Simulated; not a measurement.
# SiO2 (Cristobalite, P4_12_12): free strain along c against strain, fitted and tested on a withheld row

The database entry behind the starting cell lists a temperature of 340 K, so it need not match the best structure at ambient conditions.

System: SiO2 (Cristobalite, P4_12_12), 8 O and 4 Si in the cell. From the study “SiO2 (Cristobalite, P4_12_12): modes against biaxial strain in the (001) plane, that of a and b”.

Method: DFT LDA, scalar-relativistic, plane waves, PAW; PAW set soft_1. Settings shared by all rows: cutoff 420 eV, 4×4×4 k-mesh. The PAW files were made for PBE; the program adapts parts of them to the functional of the run, but their partial waves stay those of PBE, an approximation that was not tested in this session. Only the zone centre was solved, so an instability at another wavevector cannot show here.

Stress is positive in compression; energies are extrapolated to zero smearing, and E0 is that at rest; the axis is the normal of the plane; the edges not held and the atoms are relaxed in each cell.

Results; the value marked ? is withheld:

```csv
strain (%),free strain along c (%)
-4,-1.444
-3,-1.195
-2,-0.861
-1,-0.453
0,0.000
1,0.499
2,1.016
3,1.575
4,?
```

**Question.** Choose a law, fit it, and give the withheld free strain along c (strain = 4 %).

**Law.** A free edge answers a strain in proportion at first, so a cubic holds the ratio and its change. In symbols, y = c0 + c1 x + c2 x² + c3 x³, both in %, with free strain along c in %.

**Fit.** Least squares on 8 rows gives c0 = -0.0018918, c1 = 0.47869, c2 = 0.021305 and c3 = -0.0020227.

```
strain (%)  computed      fit  computed − fit
        -4    -1.444  -1.4463          0.0023
        -3    -1.195  -1.1916         -0.0034
        -2    -0.861  -0.8579         -0.0031
        -1    -0.453  -0.4573          0.0043
         0     0.000  -0.0019          0.0019
         1     0.499   0.4961          0.0029
         2     1.016   1.0245         -0.0085
         3     1.575   1.5713          0.0037
```

At zero strain the ratio is −c1 = -0.479, the biaxial relaxation ratio of this plane.

**Prediction.** At strain = 4 % the law predicts 2.1243 %. The computed value is 2.178 %, 0.0537 above the prediction (2.5 % of it). The row lies beyond the fitted rows, so this is an extrapolation. The miss is 13 times the rms residual of the fit, 0.0042.

So the prediction fails: the law follows the fitted rows but not this one.

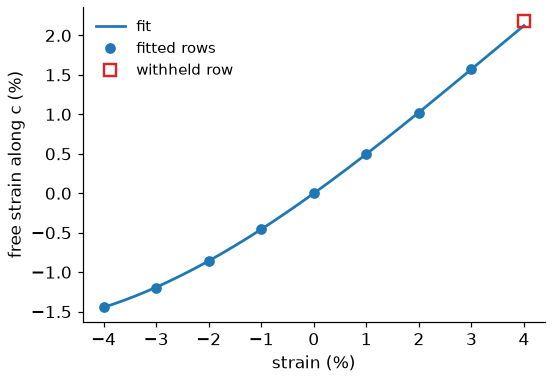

The rows, the fitted law and the withheld row.

Measured cost of this study's runs, whether or not they are used above (LDA, SiO2, 12 atoms, k-mesh 4×4×4, cutoff 420 eV), all on 8 threads of Arm Neoverse N1, shared host:

| run | runs | wall time |
| --- | --- | --- |
| cell relaxation | 10 | 22 to 39 s each |
| DFPT phonons | 9 | 67 to 78 s each |

[Logs are printed without paths, hosts, clocks, repeated set-up lines and the standing remarks that a program may print on its own settings, such as how far it seeks lower states.]

[Hosts, paths, dates, database ids (printed as entryN), source tags and the programs' standing remarks are cut or masked in the printed files.]
